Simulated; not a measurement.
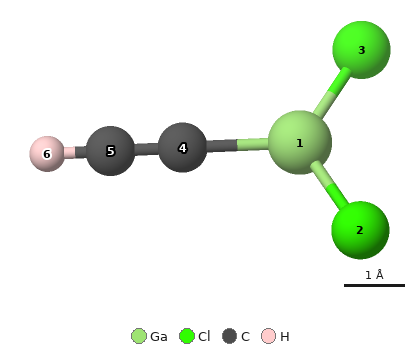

Figure 1. The structure as given in the input (ball-and-stick view, seen at a tilt; atoms are numbered from 1 in the order of the input). Sticks mark near contacts. Bond lengths as drawn: Cl–Ga 2.08 Å, C–C 1.21 Å, C–Ga 1.96 Å and C–H 1.06 Å.

# Run report: C2HCl2Ga, geometry relaxation

- system: C2HCl2Ga (GaCl2(CCH))
- method: RKS r2SCAN-D4/def2-SVP

The geometry: GFN2-xTB start. Figures and captions count atoms from 1; the log counts them from 0 in places.

### Input file
```yaml
crystal:
  periodic: [false, false, false]
  atoms:
    - {symbol: Ga, position_ang: [0.606540, 1.056490, 0.004910]}
    - {symbol: Cl, position_ang: [2.688580, 1.026390, 0.040850]}
    - {symbol: Cl, position_ang: [-0.448320, 2.851450, -0.029660]}
    - {symbol: C, position_ang: [-0.374410, -0.642150, 0.000730]}
    - {symbol: C, position_ang: [-0.973080, -1.688780, -0.005980]}
    - {symbol: H, position_ang: [-1.499310, -2.603390, -0.010860]}
basis:
  gaussian: {orbitals: def2-SVP}
hamiltonian: {xc: r2scan, dispersion: d4}
scf: {omitted_lower_state_checks: [starts]}
output: {orbitals: {seedname: orbitals}}
relax: {f_tol: 0.02, max_steps: 100}
```

Run on 2 CPU threads, shared host.

Launched with:
```bash
dft run in.yaml --threads 2 --pin off --events-out ev --progress --plain --max-ram 20480MiB --backend cpu
```

### What the program printed
```
Functional definition: r2SCAN
  name "r2SCAN"
  cite "Furness, Kaplan, Ning, Perdew & Sun, J. Phys. Chem. Lett. 11, 8208 (2020) doi:10.1021/acs.jpclett.0c02405"
  cite "Furness, Kaplan, Ning, Perdew & Sun, J. Phys. Chem. Lett. 11, 9248 (2020) doi:10.1021/acs.jpclett.0c03077"
  parent r2scan
  parameter k0 = 0.174
  parameter k1 = 0.065
  parameter a1 = 4.9479
  exchange = r2scan_x(k0 = k0, k1 = k1, a1 = a1)
  correlation = r2scan_c
these checks for a lower state are left out or cut short: starts
1119 factors; their error is unknown
mean field evaluation 1: about -79489.8274 eV, gradient 4.9e1 eV
mean field evaluation 2: about -79468.5648 eV, gradient 9.8e1 eV
mean field evaluation 4: about -79494.7906 eV, gradient 1.9e1 eV
mean field evaluation 8: about -79495.6828 eV, gradient 3.3e-2 eV
mean field evaluation 16: about -79495.6240 eV, gradient 5.9e-5 eV
mean field -79495.62399558 eV, -2921.4102977683 hartree, gradient 5.9e-5 eV, S^2 0.000000; 0 other end points of the search recorded, 0 dependent functions left out
the calculation of the forces begins
reference -79495.62400588 eV, -2921.4102981467 hartree; 39, 39 occupied and 62, 62 virtual orbitals, 1119 factors
relax step   1: F+E_penalty+E_count = -79495.66712048 eV  Δ(F+E_penalty+E_count) = +0.000e0 eV  max|allowed force component| = 2.519e0 eV/Å  Δτ_max = 0.0000 Å  (27 SCF iters, accepted)
these checks for a lower state are left out or cut short: starts, cluster_reference, orbital_swaps, neighbouring_geometries, increment
1119 factors; their error is unknown
mean field -79495.73457762 eV, -2921.4143615834 hartree, gradient 1.9e-5 eV, S^2 0.000000; 0 other end points of the search recorded, 0 dependent functions left out
the calculation of the forces begins
reference -79495.73458784 eV, -2921.4143619588 hartree; 39, 39 occupied and 62, 62 virtual orbitals, 1119 factors
relax step   2: F+E_penalty+E_count = -79495.77755146 eV  Δ(F+E_penalty+E_count) = -1.104e-1 eV  max|allowed force component| = 5.284e-1 eV/Å  Δτ_max = 0.0402 Å  (31 SCF iters, accepted)
these checks for a lower state are left out or cut short: starts, cluster_reference, orbital_swaps, neighbouring_geometries, increment
1119 factors; their error is unknown
mean field -79495.74364610 eV, -2921.4146948440 hartree, gradient 2.0e-5 eV, S^2 0.000000; 0 other end points of the search recorded, 0 dependent functions left out
the calculation of the forces begins
reference -79495.74365625 eV, -2921.4146952170 hartree; 39, 39 occupied and 62, 62 virtual orbitals, 1119 factors
relax step   3: F+E_penalty+E_count = -79495.78673102 eV  Δ(F+E_penalty+E_count) = -9.180e-3 eV  max|allowed force component| = 7.557e-2 eV/Å  Δτ_max = 0.0272 Å  (31 SCF iters, accepted)
these checks for a lower state are left out or cut short: starts, cluster_reference, orbital_swaps, neighbouring_geometries, increment
1119 factors; their error is unknown
mean field evaluation 32: about -79495.8028 eV, gradient 1.7e-4 eV
mean field -79495.74384119 eV, -2921.4147020132 hartree, gradient 2.0e-5 eV, S^2 0.000000; 0 other end points of the search recorded, 0 dependent functions left out
the calculation of the forces begins
reference -79495.74385135 eV, -2921.4147023865 hartree; 39, 39 occupied and 62, 62 virtual orbitals, 1119 factors
relax step   4: F+E_penalty+E_count = -79495.78690314 eV  Δ(F+E_penalty+E_count) = -1.721e-4 eV  max|allowed force component| = 4.853e-3 eV/Å  Δτ_max = 0.0026 Å  (32 SCF iters, accepted)
```

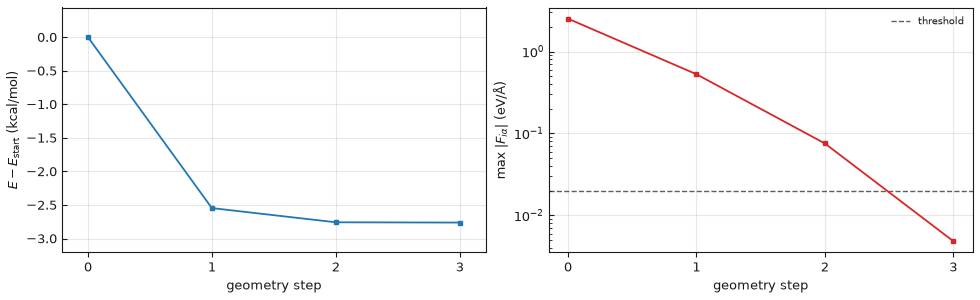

Figure 2. Progress of the relaxation, step by step (the first geometry is step 0 here and step 1 in the log).

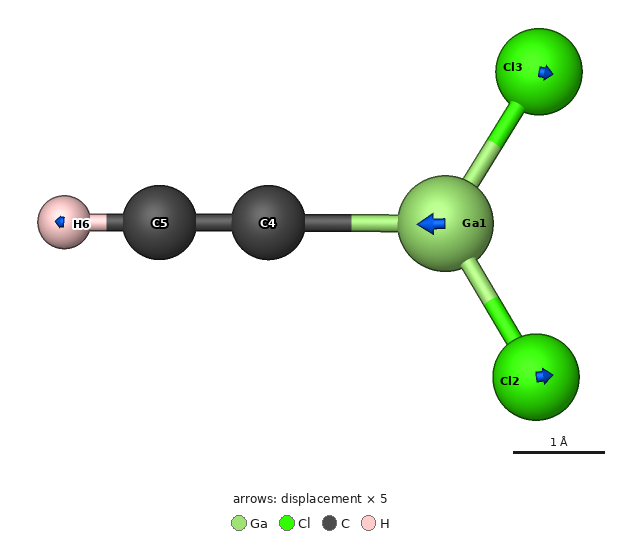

Figure 3. The starting structure with the displacements as blue arrows, magnified 5 times (ball-and-stick view, seen at a tilt). The two geometries are laid on each other by the best rigid fit. Ga1 moves most after the best rigid fit: 0.065 Å. Largest moves by element: Ga 0.065 Å, Cl 0.039 Å, H 0.022 Å, C 0.015 Å. Distances before and after: Ga1–C4 1.962 → 1.881 Å, Ga1–Cl2 2.083 → 2.129 Å, C5–H6 1.055 → 1.077 Å, C4–C5 1.206 → 1.222 Å. Among the angles that change: Cl2–Ga1–Cl3 121.3° → 116.4°, Cl2–Ga1–C4 119.2° → 121.8°, Cl3–Ga1–C4 119.5° → 121.8°. Over 3 geometry steps the energy falls by 2.76 kcal/mol. Largest force component: 2.5 eV/Å at the start, 0.0049 eV/Å at the end. (Atoms are counted from 1 in the order of the input.)

```
these checks for a lower state are left out or cut short: starts
1119 factors; their error is unknown
mean field -79495.74384119 eV, -2921.4147020132 hartree, gradient 1.9e-5 eV, S^2 0.000000; 0 other end points of the search recorded, 0 dependent functions left out
the calculation of the forces begins
reference -79495.74385135 eV, -2921.4147023865 hartree; 39, 39 occupied and 62, 62 virtual orbitals, 1119 factors
Total energy: -79495.78691329 eV, -2921.4162848839 hartree
Atom 0 at     0.575960     0.999379     0.003942 Å, force    -0.001151    -0.000651     0.000833 eV/Å
Atom 1 at     2.703315     1.062961     0.041410 Å, force     0.000285    -0.000226     0.000083 eV/Å
Atom 2 at    -0.426612     2.876732    -0.028890 Å, force    -0.000757     0.000201     0.000061 eV/Å
Atom 3 at    -0.366347    -0.629084    -0.000331 Å, force     0.004853    -0.000765    -0.003034 eV/Å
Atom 4 at    -0.974397    -1.688495    -0.005967 Å, force    -0.004678     0.001844     0.002535 eV/Å
Atom 5 at    -1.511920    -2.621484    -0.010175 Å, force     0.001449    -0.000403    -0.000477 eV/Å
Dipole moment:    -0.247336    -0.428140    -0.001642 e Å
Checks for a lower state left out: starts
```

### Trajectory as extended XYZ (Å, eV, eV/Å), 4 frames, from step=1 to step=4
```
6
Properties=species:S:1:pos:R:3:forces:R:3 step=1 energy=-79495.66712
Ga    0.6065    1.0565    0.0049   -1.0967  -1.9088  -0.0048
Cl    2.6886    1.0264    0.0408    0.8222   0.0820   0.0144
Cl   -0.4483    2.8514   -0.0297   -0.3401   0.7517  -0.0117
C    -0.3744   -0.6421    0.0007    1.4466   2.5194   0.0085
C    -0.9731   -1.6888   -0.0060   -0.3963  -0.6804  -0.0016
H    -1.4993   -2.6034   -0.0109   -0.4356  -0.7639  -0.0047
6
Properties=species:S:1:pos:R:3:forces:R:3 step=2 energy=-79495.77755
Ga    0.5876    1.0210    0.0043   -0.3007  -0.5284  -0.0009
Cl    2.7125    1.0458    0.0414    0.0298   0.0449   0.0005
Cl   -0.4449    2.8780   -0.0295    0.0208   0.0506   0.0003
C    -0.3686   -0.6317    0.0003    0.2305   0.3898  -0.0027
C    -0.9759   -1.6920   -0.0060    0.1112   0.2064   0.0041
H    -1.5107   -2.6211   -0.0106   -0.0916  -0.1633  -0.0013
6
Properties=species:S:1:pos:R:3:forces:R:3 step=3 energy=-79495.78673
Ga    0.5745    0.9972    0.0040    0.0347   0.0592   0.0012
Cl    2.7013    1.0635    0.0413    0.0131  -0.0032   0.0003
Cl   -0.4249    2.8755   -0.0289   -0.0103   0.0111  -0.0002
C    -0.3659   -0.6279   -0.0001   -0.0378  -0.0756  -0.0036
C    -0.9737   -1.6875   -0.0060   -0.0063   0.0000   0.0028
H    -1.5113   -2.6208   -0.0103    0.0067   0.0084  -0.0005
6
Properties=species:S:1:pos:R:3:forces:R:3 step=4 energy=-79495.78690
Ga    0.5760    0.9994    0.0039   -0.0012  -0.0007   0.0008
Cl    2.7033    1.0630    0.0414    0.0003  -0.0002   0.0001
Cl   -0.4266    2.8767   -0.0289   -0.0008   0.0002   0.0001
C    -0.3663   -0.6291   -0.0003    0.0049  -0.0008  -0.0030
C    -0.9744   -1.6885   -0.0060   -0.0047   0.0018   0.0025
H    -1.5119   -2.6215   -0.0102    0.0014  -0.0004  -0.0005
```

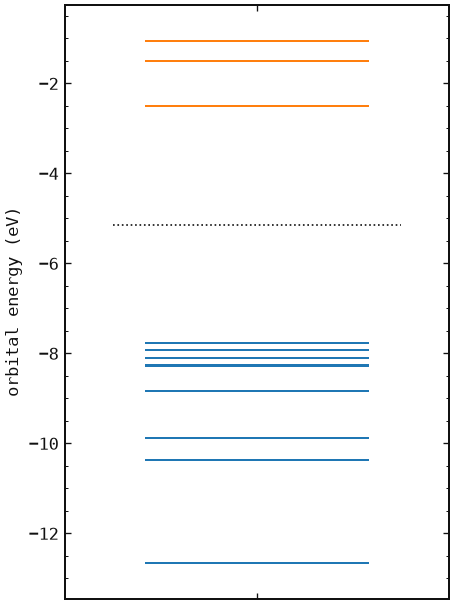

Figure 4. Orbital energies near the frontier; the dotted line parts filled from empty levels, and levels within 0.02 eV of each other stand side by side. Highest filled −7.77 eV, lowest empty −2.51 eV, 5.26 eV apart.

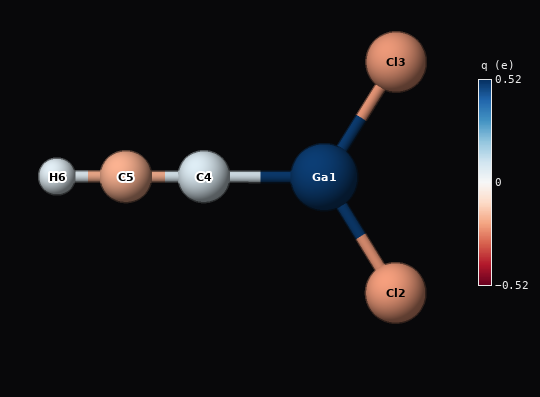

Figure 5. Mulliken charges, as the colour of each atom (ball-and-stick view, seen on its broad side; atoms are numbered from 1 in the order of the input). By element: Ga +0.49, Cl −0.22, C −0.19 to +0.08 and H +0.06 e.

### Results in brief

- outcome: converged
- total energy: −79495.7869 eV
- mean-field energy: −79495.7439 eV
- dispersion energy: −0.0431 eV
- SCF solution under orbital rotations: stable
- HOMO: −7.77 eV
- LUMO: −2.51 eV
- largest force (length of the vector) at the end: 0.006 eV/Å
- dipole moment: 2.37 D
- wall time: 12 s (CPU time 22 s)
- peak memory: 0.6 GiB
